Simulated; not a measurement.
**Li₁₂HClF₁₂: geometry relaxation (part 1 of 4)**

- system: Li₁₂HClF₁₂ (slab, 26 atoms in the cell)
- method: DFT PBE+D3(BJ), scalar-relativistic, plane waves, PAW, no spin polarisation

The structure derives from an entry of the Crystallography Open Database. The input holds or restrains some coordinates. Forces given for the steps count only the free coordinates. It belongs to a series of runs on one base structure; here: 1 HCl a cell, flat, over a hollow F-F-F site. Figures and captions count atoms from 1; the log counts them from 0 in places.

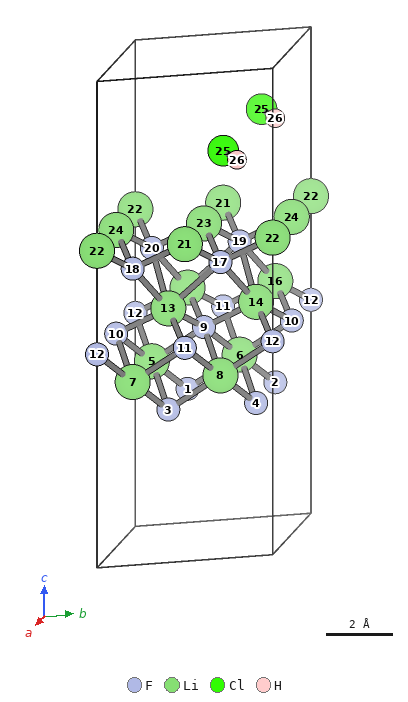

*The input geometry (ball-and-stick view of the cell of the calculation, with the vacuum cut short, seen slightly off an axis; atoms are numbered from 1 in the order of the input). An atom can appear more than once, as a periodic image.*

### Input file
```yaml
crystal:
  lattice:
    - [5.6574267962, 0.0, 0.0]
    - [-2.8287133981, 4.8994753256, 0.0]
    - [0.0, 0.0, 23.774087045]
  atoms:
    - { symbol: F, position: [0.1666666667, 0.3333333333, 0.336500829] }
    - { symbol: F, position: [0.1666666667, 0.8333333333, 0.336500829] }
    - { symbol: F, position: [0.6666666667, 0.3333333333, 0.336500829] }
    - { symbol: F, position: [0.6666666667, 0.8333333333, 0.336500829] }
    - { symbol: Li, position: [0.3333333333, 0.1666666667, 0.385075456] }
    - { symbol: Li, position: [0.3333333333, 0.6666666667, 0.385075456] }
    - { symbol: Li, position: [0.8333333333, 0.1666666667, 0.385075456] }
    - { symbol: Li, position: [0.8333333333, 0.6666666667, 0.385075456] }
    - { symbol: F, position: [0.5, 0.5, 0.4336500829] }
    - { symbol: F, position: [0.5, 0.0, 0.4336500829] }
    - { symbol: F, position: [0.0, 0.5, 0.4336500829] }
    - { symbol: F, position: [0.0, 0.0, 0.4336500829] }
    - { symbol: Li, position: [0.6666666667, 0.3333333333, 0.4704942035] }
    - { symbol: Li, position: [0.6666666667, 0.8333333333, 0.4704942035] }
    - { symbol: Li, position: [0.1666666667, 0.3333333333, 0.4704942035] }
    - { symbol: Li, position: [0.1666666667, 0.8333333333, 0.4704942035] }
    - { symbol: F, position: [0.8333333333, 0.6666666667, 0.5351358633] }
    - { symbol: F, position: [0.8333333333, 0.1666666667, 0.5351358633] }
    - { symbol: F, position: [0.3333333333, 0.6666666667, 0.5351358633] }
    - { symbol: F, position: [0.3333333333, 0.1666666667, 0.5351358633] }
    - { symbol: Li, position: [0.0, 0.5, 0.5709226444] }
    - { symbol: Li, position: [0.0, 0.0, 0.5709226444] }
    - { symbol: Li, position: [0.5, 0.5, 0.5709226444] }
    - { symbol: Li, position: [0.5, 0.0, 0.5709226444] }
    - { symbol: Cl, position: [-0.0951149203, 0.6980085748, 0.6861741783] }
    - { symbol: H, position: [0.1666666667, 0.8333333333, 0.6861741783] }
basis:
  ecutwfc: 420
kpoints:
  mp_grid: { grid: [3, 3, 1] }
hamiltonian:
  xc: pbe
  dispersion: d3bj
scf:
  occupations: { method: gaussian, width: 0.05 }
output:
  forces: true
  eigenvalues: true
  write_density: true
  write_potential: true
  elf: true
  volumetric_format: npy
relax:
  adjacent_minimum: "off"
  f_tol: 0.04
  max_steps: 100
  constraints: [{ sites: [0, 1, 2, 3, 4, 5, 6, 7, 8, 9, 10, 11] }]
efield:
  axis: 3
  dipole_correction: true
  ramp_width: 0.04
```

Run on 2 threads of Arm Neoverse V1, 24 GiB of memory available, shared host.

Command:
```bash
dft run input.yaml --threads 2 --pin off --max-ram 5120MiB --backend cpu --events-out ev --progress --plain --runs-dir out
```

### What the program printed
```
Engine: dft, aarch64-unknown-linux-gnu
Pseudopotentials: kind: paw
Pseudopotential: F, paw, valence charge 7, recommended cutoff 420 eV (normal), F.paw
Pseudopotential: Li, paw, valence charge 3, recommended cutoff 420 eV (normal), Li.paw
Pseudopotential: Cl, paw, valence charge 7, recommended cutoff 420 eV (normal), Cl.paw
Pseudopotential: H, paw, valence charge 1, recommended cutoff 420 eV (normal), H.paw
Functional definition: PBE
  parameter kappa = 0.804
  parameter beta = 0.06672455060314922
  exchange = pbe_x(kappa = kappa, mu = beta*pi^2/3)
  correlation = pbe_c(beta = beta)
Crystal: 26 atoms, lattice volume = 658.980 Å³
Basis set: ecut = 420 eV, 12847 PW (Γ), exchange–correlation on 80×80×320 points (8 copies of the dense FFT grid, shifted against one another)
Bands: 90, of which v1, the nominal top of the filled ones, is band 64 counted from 1 (63 counted from 0)
Symmetry: 1 space group operations
Space group: P1 (ITA 1), of the structure as read, at distance tolerance 8.7e-5 Å
k-points: 5 of 9 (time reversal used)
Non-local potential: F, projectors of the file, l = 0: 2, l = 1: 2, l = 2: 1
Non-local potential: Li, projectors of the file, l = 0: 3, l = 1: 2, l = 2: 1
Non-local potential: Cl, projectors of the file, l = 0: 2, l = 1: 2, l = 2: 2
Non-local potential: H, projectors of the file, l = 0: 2, l = 1: 1
PAW form: soft (Blöchl's): semilocal exchange-correlation on the pseudo side does not see the compensation charge
PAW one-centre angular grid: F, 110 points (default); XC on 64 Gauss nodes
PAW one-centre angular grid: Li, 110 points (default); XC on 64 Gauss nodes
PAW one-centre angular grid: Cl, 110 points (default); XC on 64 Gauss nodes
PAW one-centre angular grid: H, 110 points (default); XC on 64 Gauss nodes
Initial density: superposition of atomic densities (neutral atoms: chi_scale 0, normalization atom), corrected by the library's trained network
Initial wavefunctions: pseudopotential atomic-orbital guess
Functional: x = pbe(κ = 0.804, μ = 0.2195149727645171), c = pbe(β = 0.06672455060314922)
SCF iter   1: F=—  HF=-13280.648954 eV  |F-HF|=—  |Δ(HF+E_count)|=         —  Δρ=2.12e-2  dr2=2.27e1  ethr=1.77e-3  p=1.529 e·Å  D=4.20e-1 V/Å  ΔV_dip=-9.98 eV  dr2_dipole=1.12e1  V_vac-E_F(+/−)=2.17/12.15 eV  ⟨swp⟩=10.0  Hψ=2698  notcnv=0  defer=60
efield: sawtooth ramp at fractional position 0.9913 (placed from the atoms, in the widest stretch of the axis that holds none; the zero of the levels goes with the place), width 0.0400; the density the first Hamiltonian is built on has a dipole p = 1.529 e·Å; the dipole correction subtracts the counter field D = 4.20e-1 V/Å, which shifts the + side's vacuum level by -9.98 eV against the − side's; the planar-averaged density in the ramp window peaks in size at 4.6e-6 e/Å³
preconditioner: auto → LDOS  [insulator: Δε(μ)=0.218 eV  Ē_g=12.087 eV  σ=0.050 eV  W_gap=0.55  n_scr=92 (ndim 8)  ℏωp=13.6 eV  f_vac=0.577  D(μ)=18.94/eV (n_scr^D=124)  ε∞_Penn≈2.3  β→1.0]
SCF iter   2: F=—  HF=-13280.018834 eV  |F-HF|=—  |Δ(HF+E_count)|=   6.30e-1  Δρ=1.78e-2  dr2=1.51e1  ethr=1.77e-3  p=1.025 e·Å  D=2.82e-1 V/Å  ΔV_dip=-6.69 eV  dr2_dipole=6.95e0  V_vac-E_F(+/−)=4.13/10.83 eV  ⟨swp⟩=2.6  Hψ=562  notcnv=0  defer=97
SCF iter   3: F=—  HF=-13280.018985 eV  |F-HF|=—  |Δ(HF+E_count)|=   1.51e-4  Δρ=6.26e-3  dr2=1.67e0  ethr=1.77e-3  p=1.180 e·Å  D=3.24e-1 V/Å  ΔV_dip=-7.70 eV  dr2_dipole=7.19e-1  V_vac-E_F(+/−)=3.39/11.10 eV  ⟨swp⟩=2.0  Hψ=548  notcnv=0  defer=98
SCF iter   4: F=—  HF=-13280.307208 eV  |F-HF|=—  |Δ(HF+E_count)|=   2.88e-1  Δρ=1.74e-2  dr2=1.52e1  ethr=1.30e-3  p=1.092 e·Å  D=3.00e-1 V/Å  ΔV_dip=-7.13 eV  dr2_dipole=6.80e0  V_vac-E_F(+/−)=3.81/10.94 eV  ⟨swp⟩=2.0  Hψ=380  notcnv=0  defer=98  recentre
SCF iter   5: F=—  HF=-13279.998864 eV  |F-HF|=—  |Δ(HF+E_count)|=   3.08e-1  Δρ=5.70e-3  dr2=1.51e0  ethr=1.30e-3  p=1.166 e·Å  D=3.20e-1 V/Å  ΔV_dip=-7.61 eV  dr2_dipole=6.93e-1  V_vac-E_F(+/−)=3.47/11.08 eV  ⟨swp⟩=1.6  Hψ=528  notcnv=0  defer=99
SCF iter   6: F=—  HF=-13279.993731 eV  |F-HF|=—  |Δ(HF+E_count)|=   5.13e-3  Δρ=8.51e-3  dr2=3.63e0  ethr=1.18e-3  p=1.126 e·Å  D=3.09e-1 V/Å  ΔV_dip=-7.35 eV  dr2_dipole=1.65e0  V_vac-E_F(+/−)=3.64/10.99 eV  ⟨swp⟩=1.0  Hψ=351  notcnv=0  defer=99  recentre
SCF iter   7: F=—  HF=-13279.993964 eV  |F-HF|=—  |Δ(HF+E_count)|=   2.34e-4  Δρ=5.48e-3  dr2=1.43e0  ethr=1.18e-3  p=1.158 e·Å  D=3.18e-1 V/Å  ΔV_dip=-7.56 eV  dr2_dipole=6.46e-1  V_vac-E_F(+/−)=3.51/11.07 eV  ⟨swp⟩=1.0  Hψ=520  notcnv=0  defer=99
SCF iter   8: F=—  HF=-13279.976838 eV  |F-HF|=—  |Δ(HF+E_count)|=   1.71e-2  Δρ=9.38e-4  dr2=4.68e-2  ethr=1.11e-3  p=1.142 e·Å  D=3.14e-1 V/Å  ΔV_dip=-7.45 eV  dr2_dipole=2.07e-2  V_vac-E_F(+/−)=3.59/11.04 eV  ⟨swp⟩=1.0  Hψ=350  notcnv=0  defer=99
SCF iter   9: F=—  HF=-13279.977325 eV  |F-HF|=—  |Δ(HF+E_count)|=   4.87e-4  Δρ=1.57e-3  dr2=1.17e-1  ethr=3.65e-5  p=1.145 e·Å  D=3.14e-1 V/Å  ΔV_dip=-7.48 eV  dr2_dipole=5.33e-2  V_vac-E_F(+/−)=3.58/11.05 eV  ⟨swp⟩=1.2  Hψ=353  notcnv=0  defer=100
SCF iter  10: F=—  HF=-13279.976639 eV  |F-HF|=—  |Δ(HF+E_count)|=   6.86e-4  Δρ=1.74e-4  dr2=1.17e-3  ethr=3.65e-5  p=1.142 e·Å  D=3.14e-1 V/Å  ΔV_dip=-7.46 eV  dr2_dipole=5.35e-4  V_vac-E_F(+/−)=3.59/11.04 eV  ⟨swp⟩=1.0  Hψ=350  notcnv=0  defer=100
SCF iter  11: F=—  HF=-13279.976531 eV  |F-HF|=—  |Δ(HF+E_count)|=   1.08e-4  Δρ=1.39e-5  dr2=3.36e-6  ethr=9.13e-7  p=1.142 e·Å  D=3.14e-1 V/Å  ΔV_dip=-7.46 eV  dr2_dipole=3.55e-7  V_vac-E_F(+/−)=3.59/11.04 eV  ⟨swp⟩=2.0  Hψ=544  notcnv=0  defer=100
SCF iter  12: F=-13279.976537 eV  HF=-13279.976537 eV  |F-HF|=1.27e-7  |Δ(HF+E_count)|=   6.33e-6  Δρ=1.06e-5  dr2=2.50e-6  ethr=2.62e-9  p=1.142 e·Å  D=3.14e-1 V/Å  ΔV_dip=-7.45 eV  dr2_dipole=5.46e-7  V_vac-E_F(+/−)=3.59/11.04 eV  ⟨swp⟩=30.6  Hψ=5423  notcnv=0
SCF 1 converged in 12 iterations: F = -13279.976537 eV  dr2 = 2.50e-6
  Residual-converged pass: ⟨swp⟩=1.0  Hψ=470  notcnv=0  max |occ|·‖R‖ = 7.0e-9 eV (tolerance 1.0e-8 eV)  dr2=2.50e-6  dr2_onsite=1.41e-8  max |Δocc| = 3.6e-13
  greatest PAW one-centre occupation: 1.000 electrons in one spin orbital (limit 2), on the Li atom at site 23 (counted from 0), in its partial waves of l = 0
relax step   1: F+E_penalty+E_count = -13279.97653719 eV  Δ(F+E_penalty+E_count) = +0.000e0 eV  max|allowed force component| = 1.048e0 eV/Å  Δτ_max = 0.0000 Å  (12 SCF iters, dr2 threshold 4.00e-5 eV, accepted)
Initial density: handed on by an earlier stage of this run
Initial wavefunctions: those handed on with the density
iter 1 solved again at ethr=1.39e-4 eV; its pass at ethr=3.10e-3 eV (dr2=1.78e-1 eV) is discarded
SCF iter   1: F=—  HF=-13280.050370 eV  |F-HF|=—  |Δ(HF+E_count)|=         —  Δρ=4.66e-3  dr2=1.80e-1  ethr=1.39e-4  p=1.142 e·Å  D=3.14e-1 V/Å  ΔV_dip=-7.45 eV  dr2_dipole=5.91e-2  V_vac-E_F(+/−)=3.58/11.04 eV  ⟨swp⟩=1.6  Hψ=1731  notcnv=0  defer=97
efield: sawtooth ramp at fractional position 0.9913 (handed on by an earlier solve), width 0.0400; the density the first Hamiltonian is built on has a dipole p = 1.142 e·Å; the dipole correction subtracts the counter field D = 3.14e-1 V/Å, which shifts the + side's vacuum level by -7.45 eV against the − side's; the planar-averaged density in the ramp window peaks in size at 1.1e-6 e/Å³
preconditioner: auto → LDOS  [metal: Δε(μ)=0.034 eV  Ē_g=12.641 eV  σ=0.050 eV  W_gap=0.34  n_scr=92 (ndim 8)  ℏωp=13.6 eV  f_vac=0.579  D(μ)=25.45/eV (n_scr^D=218)  β→1.0]
SCF iter   2: F=—  HF=-13280.039176 eV  |F-HF|=—  |Δ(HF+E_count)|=   1.12e-2  Δρ=1.84e-3  dr2=9.43e-2  ethr=1.39e-4  p=1.148 e·Å  D=3.15e-1 V/Å  ΔV_dip=-7.49 eV  dr2_dipole=3.11e-2  V_vac-E_F(+/−)=3.55/11.04 eV  ⟨swp⟩=2.2  Hψ=629  notcnv=0  defer=97
SCF iter   3: F=—  HF=-13280.040406 eV  |F-HF|=—  |Δ(HF+E_count)|=   1.23e-3  Δρ=8.91e-4  dr2=8.40e-3  ethr=7.37e-5  p=1.147 e·Å  D=3.15e-1 V/Å  ΔV_dip=-7.49 eV  dr2_dipole=1.20e-3  V_vac-E_F(+/−)=3.55/11.04 eV  ⟨swp⟩=2.2  Hψ=585  notcnv=0  defer=97
SCF iter   4: F=—  HF=-13280.042118 eV  |F-HF|=—  |Δ(HF+E_count)|=   1.71e-3  Δρ=2.49e-4  dr2=1.03e-3  ethr=6.56e-6  p=1.148 e·Å  D=3.15e-1 V/Å  ΔV_dip=-7.49 eV  dr2_dipole=1.56e-5  V_vac-E_F(+/−)=3.55/11.04 eV  ⟨swp⟩=2.6  Hψ=786  notcnv=0  defer=98
SCF iter   5: F=—  HF=-13280.042779 eV  |F-HF|=—  |Δ(HF+E_count)|=   6.61e-4  Δρ=1.70e-4  dr2=6.94e-4  ethr=8.06e-7  p=1.147 e·Å  D=3.15e-1 V/Å  ΔV_dip=-7.49 eV  dr2_dipole=6.39e-5  V_vac-E_F(+/−)=3.55/11.04 eV  ⟨swp⟩=2.6  Hψ=642  notcnv=0  defer=98
SCF iter   6: F=—  HF=-13280.043018 eV  |F-HF|=—  |Δ(HF+E_count)|=   2.39e-4  Δρ=2.94e-4  dr2=5.32e-4  ethr=5.43e-7  p=1.146 e·Å  D=3.15e-1 V/Å  ΔV_dip=-7.48 eV  dr2_dipole=1.15e-5  V_vac-E_F(+/−)=3.56/11.04 eV  ⟨swp⟩=2.0  Hψ=575  notcnv=0  defer=98
SCF iter   7: F=—  HF=-13280.042955 eV  |F-HF|=—  |Δ(HF+E_count)|=   6.33e-5  Δρ=7.86e-5  dr2=9.69e-5  ethr=4.15e-7  p=1.145 e·Å  D=3.14e-1 V/Å  ΔV_dip=-7.48 eV  dr2_dipole=1.82e-8  V_vac-E_F(+/−)=3.57/11.05 eV  ⟨swp⟩=2.2  Hψ=618  notcnv=0  defer=98
SCF iter   8: F=—  HF=-13280.043134 eV  |F-HF|=—  |Δ(HF+E_count)|=   1.79e-4  Δρ=4.47e-5  dr2=3.41e-5  ethr=5.36e-8  p=1.144 e·Å  D=3.14e-1 V/Å  ΔV_dip=-7.47 eV  dr2_dipole=4.69e-6  V_vac-E_F(+/−)=3.57/11.04 eV  ⟨swp⟩=28.2  Hψ=5503  notcnv=0
SCF iter   9: F=-13280.043122 eV  HF=-13280.043114 eV  |F-HF|=7.96e-6  |Δ(HF+E_count)|=   2.05e-5  Δρ=3.47e-5  dr2=3.02e-5  ethr=2.67e-8  p=1.144 e·Å  D=3.14e-1 V/Å  ΔV_dip=-7.47 eV  dr2_dipole=4.48e-6  V_vac-E_F(+/−)=3.57/11.04 eV  ⟨swp⟩=18.4  Hψ=4225  notcnv=0
SCF 2 converged in 9 iterations: F = -13280.043122 eV  dr2 = 3.02e-5
relax step   2: F+E_penalty+E_count = -13280.04312155 eV  Δ(F+E_penalty+E_count) = -6.658e-2 eV  max|allowed force component| = 9.056e-1 eV/Å  Δτ_max = 0.1905 Å  (9 SCF iters, dr2 threshold 6.87e-5 eV, accepted)
[... from here on the SCF iterations and repeated set-up lines of each step are left out, up to the last step ...]
SCF 3 converged in 9 iterations: F = -13280.120916 eV  dr2 = 3.47e-6
relax step   3: F+E_penalty+E_count = -13280.12091635 eV  Δ(F+E_penalty+E_count) = -7.779e-2 eV  max|allowed force component| = 1.012e0 eV/Å  Δτ_max = 0.1940 Å  (9 SCF iters, dr2 threshold 5.13e-5 eV, accepted)
SCF 4 converged in 9 iterations: F = -13280.207463 eV  dr2 = 9.53e-6
relax step   4: F+E_penalty+E_count = -13280.20746260 eV  Δ(F+E_penalty+E_count) = -8.655e-2 eV  max|allowed force component| = 1.076e0 eV/Å  Δτ_max = 0.1977 Å  (9 SCF iters, dr2 threshold 1.00e-4 eV, accepted)
SCF 5 converged in 7 iterations: F = -13280.305489 eV  dr2 = 2.94e-5
relax step   5: F+E_penalty+E_count = -13280.30548854 eV  Δ(F+E_penalty+E_count) = -9.803e-2 eV  max|allowed force component| = 1.190e0 eV/Å  Δτ_max = 0.1948 Å  (7 SCF iters, dr2 threshold 1.00e-4 eV, accepted)
SCF 6 converged in 11 iterations: F = -13280.414434 eV  dr2 = 1.25e-5
relax step   6: F+E_penalty+E_count = -13280.41443409 eV  Δ(F+E_penalty+E_count) = -1.089e-1 eV  max|allowed force component| = 1.263e0 eV/Å  Δτ_max = 0.1930 Å  (11 SCF iters, dr2 threshold 1.00e-4 eV, accepted)
SCF 7 converged in 12 iterations: F = -13280.767009 eV  dr2 = 4.31e-5
relax step   7: F+E_penalty+E_count = -13280.76700875 eV  Δ(F+E_penalty+E_count) = -3.526e-1 eV  max|allowed force component| = 8.290e-1 eV/Å  Δτ_max = 0.1941 Å  (12 SCF iters, dr2 threshold 1.00e-4 eV, accepted)
SCF 8 converged in 15 iterations: F = -13281.123937 eV  dr2 = 4.98e-5
relax step   8: F+E_penalty+E_count = -13281.12393750 eV  Δ(F+E_penalty+E_count) = -3.569e-1 eV  max|allowed force component| = 6.547e-1 eV/Å  Δτ_max = 0.1949 Å  (15 SCF iters, dr2 threshold 1.00e-4 eV, accepted)
SCF 9 converged in 24 iterations: F = -13281.392774 eV  dr2 = 2.18e-6
relax step   9: F+E_penalty+E_count = -13281.39277366 eV  Δ(F+E_penalty+E_count) = -2.688e-1 eV  max|allowed force component| = 4.987e-1 eV/Å  Δτ_max = 0.1949 Å  (24 SCF iters, dr2 threshold 1.00e-4 eV, accepted)
SCF 10 converged in 21 iterations: F = -13281.569537 eV  dr2 = 2.23e-6
relax step  10: F+E_penalty+E_count = -13281.56953712 eV  Δ(F+E_penalty+E_count) = -1.768e-1 eV  max|allowed force component| = 3.645e-1 eV/Å  Δτ_max = 0.2000 Å  (21 SCF iters, dr2 threshold 1.00e-4 eV, accepted)
SCF 11 converged in 22 iterations: F = -13281.702060 eV  dr2 = 1.19e-5
relax step  11: F+E_penalty+E_count = -13281.70206032 eV  Δ(F+E_penalty+E_count) = -1.325e-1 eV  max|allowed force component| = 1.801e-1 eV/Å  Δτ_max = 0.1907 Å  (22 SCF iters, dr2 threshold 7.10e-5 eV, accepted)
SCF 12 converged in 21 iterations: F = -13281.769097 eV  dr2 = 2.99e-6
relax step  12: F+E_penalty+E_count = -13281.76909674 eV  Δ(F+E_penalty+E_count) = -6.704e-2 eV  max|allowed force component| = 1.711e-1 eV/Å  Δτ_max = 0.1909 Å  (21 SCF iters, dr2 threshold 7.92e-6 eV, accepted)
SCF 13 converged in 30 iterations: F = -13281.814532 eV  dr2 = 2.72e-6
relax step  13: F+E_penalty+E_count = -13281.81453191 eV  Δ(F+E_penalty+E_count) = -4.544e-2 eV  max|allowed force component| = 1.361e-1 eV/Å  Δτ_max = 0.1951 Å  (30 SCF iters, dr2 threshold 7.15e-6 eV, accepted)
SCF 14 converged in 20 iterations: F = -13281.838626 eV  dr2 = 5.82e-6
relax step  14: F+E_penalty+E_count = -13281.83862582 eV  Δ(F+E_penalty+E_count) = -2.409e-2 eV  max|allowed force component| = 7.420e-2 eV/Å  Δτ_max = 0.2000 Å  (20 SCF iters, dr2 threshold 1.17e-5 eV, accepted)
SCF 15 converged in 23 iterations: F = -13281.857137 eV  dr2 = 1.46e-6
relax step  15: F+E_penalty+E_count = -13281.85713675 eV  Δ(F+E_penalty+E_count) = -1.851e-2 eV  max|allowed force component| = 8.247e-2 eV/Å  Δτ_max = 0.1828 Å  (23 SCF iters, dr2 threshold 1.64e-6 eV, accepted)
SCF 16 converged in 20 iterations: F = -13281.871323 eV  dr2 = 1.60e-6
relax step  16: F+E_penalty+E_count = -13281.87132305 eV  Δ(F+E_penalty+E_count) = -1.419e-2 eV  max|allowed force component| = 9.321e-2 eV/Å  Δτ_max = 0.1956 Å  (20 SCF iters, dr2 threshold 2.02e-6 eV, accepted)
SCF 17 converged in 13 iterations: F = -13281.878024 eV  dr2 = 3.72e-7
relax step  17: F+E_penalty+E_count = -13281.87802428 eV  Δ(F+E_penalty+E_count) = -6.701e-3 eV  max|allowed force component| = 1.098e-2 eV/Å  Δτ_max = 0.0860 Å  (13 SCF iters, dr2 threshold 8.69e-6 eV, accepted)
iter 1 solved again at ethr=5.52e-10 eV; its pass at ethr=3.10e-3 eV (dr2=7.07e-7 eV) is discarded
```

Run time: the PBE+D3(BJ) relaxation behind this (26 atoms in its input) took 10 min of wall time on 2 threads of Arm Neoverse V1. The machine was shared, and the program was a development build.
